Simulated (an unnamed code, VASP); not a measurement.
**Cross-check of CaO between VASP and the unnamed code**

Wanted: the spread between two codes on one cell, functional and k mesh. The cell is a member of a volume series, scaled by 0.985 from a relaxed one, so a pressure remains.

Calculated with the unnamed code; plane waves, with VASP 6.6.1 beside it; single point at LDA.

### Step 1. Starting point

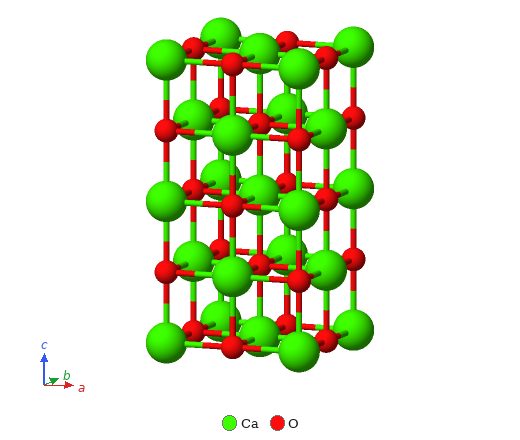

Start, viewed slightly off an axis; calcium green, oxygen red. 1×1×2 cells are drawn. This picture shows the conventional cell, with its axes. Some periodic images of atoms are drawn too.

### Step 2. VASP: single point, LDA

A single point gives forces, pressure and levels at one fixed geometry, so differences don't come from the geometry; what else differs is listed under the comparison.

Lines of VASP's logs that name or quote its potential files are left out.

The input asks for a relaxation, which ended at its first step since no free force or stress exceeded the threshold; so it serves as a single point.

INCAR reads:

```
SYSTEM = CaO
PREC = Accurate
ENCUT = 560
EDIFF = 1E-06
NELM = 100
ISMEAR = 0
SIGMA = 0.03
LREAL = .FALSE.
ALGO = Normal
GGA = CA
NBANDS = 14
LORBIT = 11
LWAVE = .FALSE.
LCHARG = .FALSE.
KPAR = 4
IBRION = 2
NSW = 30
ISIF = 4
EDIFFG = -0.01
```

POSCAR reads:

```
CaO
1.0
    0.0000000000      2.3475362280      2.3475362280
    2.3475362280      0.0000000000      2.3475362280
    2.3475362280      2.3475362280      0.0000000000
Ca O
1 1
Direct
    0.0000000000      0.0000000000      0.0000000000
    0.5000000000      0.5000000000      0.5000000000
```

KPOINTS reads:

```
Automatic mesh
0
Gamma
8 8 8
0 0 0
```

The projector-augmented-wave data sets are Ca_sv and O (LDA family, release 64).

Command:

```
$ mpirun -np 4 vasp_std
```

Numbers of over 12 decimals in the logs are rounded to 6 here.

Output:

```text
[banner, memory and clock lines left out]
running    4 mpi-ranks, on    1 nodes
 distrk:  each k-point on    1 cores,    4 groups
 distr:  one band on    1 cores,    1 groups

 POSCAR found type information on POSCAR CaO
 POSCAR found :  2 types and       2 ions
 LDA part: xc-table for (Slater(with rela. corr.)+CA(PZ))
 , standard interpolation
 POSCAR, INCAR and KPOINTS ok, starting setup
 FFT: planning ... GRIDC
 FFT: planning ... GRID_SOFT
 FFT: planning ... GRID
 WAVECAR not read
 entering main loop
       N       E                     dE             d eps       ncg     rms          rms(c)
DAV:   1     0.134369675421E+03    0.13437E+03   -0.86697E+03   812   0.124E+03
DAV:   2    -0.100583441278E+02   -0.14443E+03   -0.13468E+03   984   0.319E+02
DAV:   3    -0.157825661337E+02   -0.57242E+01   -0.56882E+01   950   0.666E+01
DAV:   4    -0.159377991495E+02   -0.15523E+00   -0.15511E+00  1174   0.971E+00
DAV:   5    -0.159399575786E+02   -0.21584E-02   -0.21584E-02   980   0.972E-01    0.847E+00
DAV:   6    -0.143464996763E+02    0.15935E+01   -0.53940E+00   870   0.234E+01    0.360E+00
DAV:   7    -0.142527031821E+02    0.93796E-01   -0.51010E-01  1032   0.750E+00    0.176E+00
DAV:   8    -0.142195710378E+02    0.33132E-01   -0.76259E-02   958   0.287E+00    0.291E-01
DAV:   9    -0.142189845404E+02    0.58650E-03   -0.64199E-03  1024   0.584E-01    0.105E-01
DAV:  10    -0.142191342140E+02   -0.14967E-03   -0.35032E-04   952   0.225E-01    0.416E-02
DAV:  11    -0.142191083462E+02    0.25868E-04   -0.51602E-05  1122   0.837E-02    0.640E-03
DAV:  12    -0.142191079202E+02    0.42606E-06   -0.40343E-06   886   0.213E-02
   1 F= -.14219108E+02 E0= -.14219108E+02  d E =-.142191E+02
 curvature:   0.00 expect dE= 0.000E+00 dE for cont linesearch  0.000E+00
 trial: gam= 0.00000 g(F)=  0.108E-59 g(S)=  0.105E-32 ort = 0.000E+00 (trialstep = 0.100E+01)
 search vector abs. value=  0.100E-09
 reached required accuracy - stopping structural energy minimisation
```

From OUTCAR (step 2):

```text
ion  position               nearest neighbor table
   1  0.000  0.000  0.000-   2 2.35   2 2.35   2 2.35   2 2.35   2 2.35   2 2.35
   2  0.500  0.500  0.500-   1 2.35   1 2.35   1 2.35   1 2.35   1 2.35   1 2.35

  LATTYP: Found a face centered cubic cell.
 ALAT       =     4.6950724560

 Subroutine GETGRP returns: Found 48 space group operations
 (whereof 48 operations were pure point group operations)

The static configuration has the point symmetry O_h .

 Found     29 irreducible k-points:

   k-points           NKPTS =     29   k-points in BZ     NKDIM =     29   number of bands    NBANDS=     14

   dimension x,y,z NGX =    28 NGY =   28 NGZ =   28
   dimension x,y,z NGXF=    56 NGYF=   56 NGZF=   56

   ENCUT  =  560.0 eV  41.16 Ry    6.42 a.u.   6.41  6.41  6.41*2*pi/ulx,y,z

   NELECT =      16.0000    total number of electrons

 k-points in reciprocal lattice and weights: Automatic mesh
   0.00000000  0.00000000  0.00000000       0.002
   0.12500000  0.00000000  0.00000000       0.016
   0.25000000  0.00000000  0.00000000       0.016
   0.37500000  0.00000000  0.00000000       0.016
   0.50000000  0.00000000  0.00000000       0.008
   0.12500000  0.12500000  0.00000000       0.012
   0.25000000  0.12500000  0.00000000       0.047
   0.37500000  0.12500000  0.00000000       0.047
   0.50000000  0.12500000  0.00000000       0.047
[...]
-0.37500000  0.50000000  0.12500000       0.023
  -0.25000000  0.50000000  0.25000000       0.012

 average (electrostatic) potential at core
       1 -43.0647       2 -71.0050

 E-fermi :   2.6418

 k-point     1 :       0.0000    0.0000    0.0000
  band No.  band energies     occupation
    ...
      4     -15.3411      2.00000
      5     -12.9093      2.00000
      6       2.4376      2.00000
      7       2.4376      2.00000
      8       2.4376      2.00000
      9       7.5912      0.00000
     10       8.7027      0.00000
     11       8.7027      0.00000
     12       8.7027      0.00000
     13      10.3942      0.00000
    ...

 k-point     2 :       0.1250    0.0000    0.0000
  band No.  band energies     occupation
    ...
      4     -15.3512      2.00000
      5     -12.5857      2.00000
      6       1.8633      2.00000
      7       2.1913      2.00000
      8       2.1913      2.00000
      9       8.2834      0.00000
     10       8.6724      0.00000
     11       8.9985      0.00000
     12       8.9985      0.00000
     13      10.8166      0.00000
    ...

 k-point     3 :       0.2500    0.0000    0.0000
  band No.  band energies     occupation
    ...
      4     -15.3752      2.00000
      5     -11.9870      2.00000
      6       0.7738      2.00000
      7       1.6711      2.00000
      8       1.6711      2.00000
      9       8.7670      0.00000
     10       9.7759      0.00000
     11       9.7780      0.00000
     12       9.7780      0.00000
     13      11.8246      0.00000
    ...

  Total        0.3234053      0.3234053      0.3234053      0.0000000     -0.0000000      0.0000000
  in kB       20.0258419     20.0258419     20.0258419      0.0000000     -0.0000000      0.0000000
  external PRESSURE =      20.0258419 kB  Pullay stress =       0.0000000 kB

  energy-cutoff  :      560.00
  volume of cell :       25.87
      direct lattice vectors                 reciprocal lattice vectors
     0.000000000  2.347536228  2.347536228    -0.212989258  0.212989258  0.212989258
     2.347536228  0.000000000  2.347536228     0.212989258 -0.212989258  0.212989258
     2.347536228  2.347536228  0.000000000     0.212989258  0.212989258 -0.212989258

 POSITION                                       TOTAL-FORCE (eV/Angst)
 -----------------------------------------------------------------------------------
      0.00000      0.00000      0.00000         0.000000      0.000000      0.000000
      2.34754      2.34754      2.34754        -0.000000     -0.000000     -0.000000
 -----------------------------------------------------------------------------------
    total drift:                                0.000000      0.000000      0.000000

  FREE ENERGIE OF THE ION-ELECTRON SYSTEM (eV)
  ---------------------------------------------------
  free  energy   TOTEN  =       -14.2191079202 eV

  energy  without entropy=      -14.2191079202  energy(sigma->0) =      -14.21910792

 reached required accuracy - stopping structural energy minimisation

 total charge
# of ion       s       p       d       tot
------------------------------------------
    1        2.047   5.887   0.347   8.281
    2        1.539   3.456   0.000   4.995
--------------------------------------------------
tot          3.585   9.343   0.347  13.276

[... 3 further parts left out ...]
```

CONTCAR:

```
CaO
   1.00000000000000
     0.0000000000000000    2.3475362280000001    2.3475362280000001
     2.3475362280000001    0.0000000000000000    2.3475362280000001
     2.3475362280000001    2.3475362280000001    0.0000000000000000
  Ca              O
     1     1
Direct
     0.0000000000000000    0.0000000000000000    0.0000000000000000
     0.5000000000000000    0.5000000000000000    0.5000000000000000
```

### Step 3. The unnamed code: single point, LDA

The unnamed code runs on its default PAW (the set named soft_2) files.

The same cell, functional (in two slightly different forms), mesh and smearing now go to the unnamed code, which takes its cutoff from its data sets.

input.yaml reads:

```yaml
crystal:
  lattice:
    - [0.0, 2.34753623, 2.34753623]
    - [2.34753623, 0.0, 2.34753623]
    - [2.34753623, 2.34753623, 0.0]
  atoms:
    - { symbol: Ca, position: [0.0, 0.0, 0.0] }
    - { symbol: O, position: [0.5, 0.5, 0.5] }
hamiltonian:
  xc: lda
  pseudopotentials: { kind: paw }
kpoints:
  mp_grid: { grid: [8, 8, 8] }
scf:
  occupations: { method: gaussian, width: 0.03 }
  n_extra_bands: 4
output:
  forces: true
  stress: true
  eigenvalues: true
```

Command:

```
$ dft run input.yaml --threads 2 --pin off --max-ram 4608MiB --backend cpu --events-out ev --progress --plain --runs-dir out
```

Output:

```text
scf.n_extra_bands = 4 over 8 filled bands (N_el = 16.0): the run solves 12 bands
Engine: dft, aarch64-unknown-linux-gnu
Pseudopotentials: kind: paw
Pseudopotential: Ca, paw, valence charge 10, recommended cutoff 420 eV (normal), Ca.paw
Pseudopotential: O, paw, valence charge 6, recommended cutoff 420 eV (normal), O.paw
Functional definition: SPW92
  exchange = slater_x
  correlation = pw_c
Crystal: 2 atoms, lattice volume = 25.874 Å³
Basis set: ecut = 420 eV, 531 PW (Γ)
Bands: 12, of which v1, the nominal top of the filled ones, is band 8 counted from 1 (7 counted from 0)
Symmetry: 48 space group operations
Space group: Fm-3m (ITA 225), of the structure as read, at distance tolerance 3.0e-5 Å
k-points: 29 of 512
Non-local potential: Ca, projectors of the file, l = 0: 3, l = 1: 2, l = 2: 2
Non-local potential: O, projectors of the file, l = 0: 2, l = 1: 2, l = 2: 1
PAW form: soft (Blöchl's): semilocal exchange-correlation on the pseudo side does not see the compensation charge
PAW frozen core: Ca, regenerated for the run's functional, and the local potential with it (the file was generated under x = pbe(κ = 0.804, μ = 0.219515), c = pbe(β = 0.066725))
PAW frozen core: O, regenerated for the run's functional, and the local potential with it (the file was generated under x = pbe(κ = 0.804, μ = 0.219515), c = pbe(β = 0.066725))
PAW one-centre angular grid: Ca, 110 points (default); XC on 64 Gauss nodes
PAW one-centre angular grid: O, 110 points (default); XC on 64 Gauss nodes
Initial density: superposition of atomic densities (neutral atoms: chi_scale 0, normalization atom), corrected by the library's trained network
Initial wavefunctions: pseudopotential atomic-orbital guess
Functional: x = slater, c = lda
SCF iter   1: F=—  HF=-2331.658126 eV  |F-HF|=—  |Δ(HF+E_count)|=         —  Δρ=1.69e-2  dr2=7.13e-2  ethr=1.77e-3  ⟨swp⟩=7.3  Hψ=2464  notcnv=0
preconditioner: auto → none  [insulator: Δε(μ)=3.181 eV  Ē_g=18.068 eV  σ=0.030 eV  W_gap=1.00  n_scr=8 (ndim 8)  ℏωp=27.3 eV  f_vac=0.000  D(μ)=0.00/eV (n_scr^D=0)  ε∞_Penn≈3.3]
SCF iter   2: F=—  HF=-2331.650000 eV  |F-HF|=—  |Δ(HF+E_count)|=   8.13e-3  Δρ=1.47e-2  dr2=4.34e-2  ethr=4.45e-4  ⟨swp⟩=2.0  Hψ=789  notcnv=0
SCF iter   3: F=—  HF=-2331.639206 eV  |F-HF|=—  |Δ(HF+E_count)|=   1.08e-2  Δρ=2.57e-3  dr2=1.04e-3  ethr=2.71e-4  ⟨swp⟩=2.0  Hψ=551  notcnv=0
SCF iter   4: F=—  HF=-2331.638901 eV  |F-HF|=—  |Δ(HF+E_count)|=   3.05e-4  Δρ=5.19e-4  dr2=1.99e-5  ethr=6.49e-6  ⟨swp⟩=3.0  Hψ=671  notcnv=0
SCF iter   5: F=—  HF=-2331.638892 eV  |F-HF|=—  |Δ(HF+E_count)|=   9.00e-6  Δρ=1.38e-4  dr2=4.17e-6  ethr=1.25e-7  ⟨swp⟩=2.5  Hψ=567  notcnv=0
SCF iter   6: F=-2331.638891 eV  HF=-2331.638891 eV  |F-HF|=5.32e-8  |Δ(HF+E_count)|=   1.12e-6  Δρ=1.92e-5  dr2=7.55e-8  ethr=6.25e-10  ⟨swp⟩=3.0  Hψ=1334  notcnv=0
SCF 1 converged in 6 iterations: F = -2331.638891 eV  dr2 = 7.55e-8
  greatest PAW one-centre occupation: 0.996 electrons in one spin orbital (limit 2), on the Ca atom at site 0 (counted from 0), in its partial waves of l = 0
SCF converged after 6 iterations
Free energy (F): -2331.638891 eV
Harris-Foulkes:  -2331.638891 eV  (|F-HF|=5.32e-8)
Internal energy: -2331.638891 eV  (E = F + TS)
E sigma→0 (E₀):  -2331.638891 eV
Fermi energy:    9.814259 eV
--- Per-component energies (eV) ---
  E_band       = -89.878452
  E_kinetic    = 456.251041
  E_local      = -855.837225  (includes V_loc(G=0)·N_el)
  E_nonlocal   = 117.041205
  E_hartree    = 281.087195
  E_xc         = -210.379767
  E_vxc        = -266.737327  (∫ρ·V_xc dr)
  E_paw        = -963.462155  (= ΣΔE_a)
  E_vpaw       = -102.779515  (= ΣTr[D̂ρ^β])
  E_aug_tail   = 0.002481  (compensation charges beyond the density's cutoff)
  E_ewald      = -1156.721753
  E_core_change = 0.380087  (= ΣΔE_core)
  E_smearing   = -0.000000  (= −TS)
  E_closure    = -0.000000  (closes the sum)
  Σ components = -2331.638891   (vs F -2331.638891, Δ=0.00e0)
--- Forces (eV/Å), atoms counted from 1 ---
  atom   1  Ca    -0.00000000    -0.00000000    -0.00000000
  atom   2  O      0.00000000     0.00000000     0.00000000
  max |Σ_I F_I| component: 2.39e-29 eV/Å
--- Stress (GPa, compression-positive) ---
        1.065916      -0.000000      -0.000000
        0.000000       1.065916      -0.000000
        0.000000       0.000000       1.065916
  P = ⅓ Tr σ = 1.0659 GPa (10.659 kbar)
--- Band table (eV; the first three rows and the last of 29) ---
  k-point 0: bands = [... 4 lower, -7.2507, 8.0922, 8.0922, 8.0922, 13.2521, 14.3799, 14.3799, 14.3799]
  k-point 1: bands = [... 4 lower, -6.9332, 7.5221, 7.8498, 7.8498, 13.9448, 14.3461, 14.6734, 14.6734]
  k-point 2: bands = [... 4 lower, -6.3428, 6.4388, 7.3367, 7.3367, 14.4361, 15.4370, 15.4473, 15.4473]
  k-point 28: bands = [... 4 lower, -6.4530, 6.6713, 7.0266, 7.0266, 14.5035, 14.5035, 16.9724, 18.1188]
```

Wall time 0.47 s (2 threads of Arm Neoverse V1, shared host); peak memory 0.25 GiB.

In the SCF lines HF is the Harris–Foulkes energy and dr2 the Hartree energy of the density residual, in eV; the loop may stop once dr2 is under the threshold and the program's other checks hold. Hψ counts applications of the Hamiltonian.

The run ends at a pressure of 1.07 GPa.

### Step 4. Side by side

Known differences besides the PAW data sets themselves: the two LDA forms differ slightly; the cutoff is 420 eV in the unnamed code and 560 eV in VASP; the unnamed code makes its cores anew for this functional, VASP keeps those of its LDA data sets. Total energies have different zeros and are not compared.

Compared:

```
              quantity  unnamed  VASP  difference
        pressure (GPa)    1.07   2.00       -0.94
gap on the k mesh (eV)   3.444  3.412      +0.032
```

The unnamed code's pressure holds a Pulay correction of 0.64 GPa; VASP's holds none.

### Step 5. VASP: single point, LDA

With cell and atoms fixed, the geometry can't cause a difference; cores, projectors, grids and the points listed under the comparison can. The cell compared in this pair holds 26.66 Å³, against 25.87 Å³ for the pair before.

The input asks for a relaxation, which ended at its first step since no free force or stress exceeded the threshold; so it serves as a single point.

INCAR is that of step 2.

POSCAR reads:

```
CaO
1.0
    0.0000000000      2.3711311379      2.3711311379
    2.3711311379      0.0000000000      2.3711311379
    2.3711311379      2.3711311379      0.0000000000
Ca O
1 1
Direct
    0.0000000000      0.0000000000      0.0000000000
    0.5000000000      0.5000000000      0.5000000000
```

KPOINTS is that of step 2.

Command:

```
$ mpirun -np 4 vasp_std
```

Output:

```text
[... set-up lines as in an earlier step ...]
 entering main loop
       N       E                     dE             d eps       ncg     rms          rms(c)
DAV:   1     0.133231134824E+03    0.13323E+03   -0.87754E+03   812   0.124E+03
DAV:   2    -0.955112337008E+01   -0.14278E+03   -0.13346E+03  1040   0.319E+02
DAV:   3    -0.157471087057E+02   -0.61960E+01   -0.61418E+01   902   0.677E+01
DAV:   4    -0.159284643127E+02   -0.18136E+00   -0.18119E+00  1224   0.100E+01
[...]
DAV:  10    -0.142204104709E+02   -0.15535E-03   -0.33194E-04   948   0.223E-01    0.438E-02
DAV:  11    -0.142203814080E+02    0.29063E-04   -0.49440E-05  1126   0.837E-02    0.579E-03
DAV:  12    -0.142203811830E+02    0.22503E-06   -0.40081E-06   888   0.206E-02
   1 F= -.14220381E+02 E0= -.14220381E+02  d E =-.142204E+02
[...]
reached required accuracy - stopping structural energy minimisation
```

From OUTCAR (step 5):

```text
  Total       -0.3107220     -0.3107220     -0.3107220      0.0000000      0.0000000      0.0000000
  in kB      -18.6717842    -18.6717842    -18.6717842      0.0000000      0.0000000      0.0000000
  external PRESSURE =     -18.6717842 kB  Pullay stress =       0.0000000 kB

 POSITION                                       TOTAL-FORCE (eV/Angst)
 -----------------------------------------------------------------------------------
      0.00000      0.00000      0.00000         0.000000     -0.000000      0.000000
      2.37113      2.37113      2.37113        -0.000000      0.000000     -0.000000
 -----------------------------------------------------------------------------------
    total drift:                                0.000000      0.000000      0.000000

  FREE ENERGIE OF THE ION-ELECTRON SYSTEM (eV)
  ---------------------------------------------------
  free  energy   TOTEN  =       -14.2203811830 eV

  energy  without entropy=      -14.2203811830  energy(sigma->0) =      -14.22038118

[... 2 parts as in an earlier step ...]

[... 2 further parts left out ...]
[key lines of the parts left out:]
E-fermi :   2.4970
```

### Step 6. The unnamed code: single point, LDA

The same cell, functional (in two slightly different forms), mesh and smearing now go to the unnamed code, which takes its cutoff from its data sets.

The cell is a member of a volume series, scaled by 1.015 from a relaxed one, so a pressure remains.

input.yaml, the sections that differ from step 3:

```yaml
crystal:
  lattice:
    - [0.0, 2.37113114, 2.37113114]
    - [2.37113114, 0.0, 2.37113114]
    - [2.37113114, 2.37113114, 0.0]
  atoms:
    - { symbol: Ca, position: [0.0, 0.0, 0.0] }
    - { symbol: O, position: [0.5, 0.5, 0.5] }
# hamiltonian, kpoints, scf, output: as in step 3
```

Command:

```
$ dft run input.yaml --threads 2 --pin off --max-ram 4608MiB --backend cpu --events-out ev --progress --plain --runs-dir out
```

Output:

```text
[...]
Crystal: 2 atoms, lattice volume = 26.662 Å³
Basis set: ecut = 420 eV, 531 PW (Γ)
Bands: 12, of which v1, the nominal top of the filled ones, is band 8 counted from 1 (7 counted from 0)
Symmetry: 48 space group operations
[...]
k-points: 29 of 512
[...]
--- Band table (eV; the first three rows and the last of 29) ---
  k-point 0: bands = [... 4 lower, -7.5454, 7.7400, 7.7400, 7.7400, 12.6400, 13.9613, 13.9613, 13.9613]
  k-point 1: bands = [... 4 lower, -7.2693, 7.1784, 7.5102, 7.5102, 13.3325, 13.9207, 14.2441, 14.2441]
  k-point 2: bands = [... 4 lower, -6.7348, 6.1220, 7.0221, 7.0221, 13.9983, 14.8097, 14.9891, 14.9891]
  k-point 28: bands = [... 4 lower, -6.8144, 6.3693, 6.6690, 6.6690, 14.0647, 14.0647, 16.4031, 17.5603]
[key lines of the parts left out:]
SCF converged after 6 iterations
Free energy (F): -2331.634678 eV
Fermi energy:    9.472658 eV
P = ⅓ Tr σ = -2.6860 GPa (-26.860 kbar)
```

It took 0.47 s on 2 threads; peak memory 0.25 GiB; 0.8 s of CPU time.

The run ends at a pressure of -2.69 GPa.

(Part 1 of 2 ends here.)

[Lines on the potential files, build, host, timing and source positions are cut from VASP's logs without a mark.]

[Logs are printed without paths, hosts, clocks, repeated set-up lines and the standing remarks that a program may print on its own settings, such as how far it seeks lower states.]

[Hosts, paths, dates, database ids (printed as entryN), source tags and the programs' standing remarks are cut or masked in the printed files.]
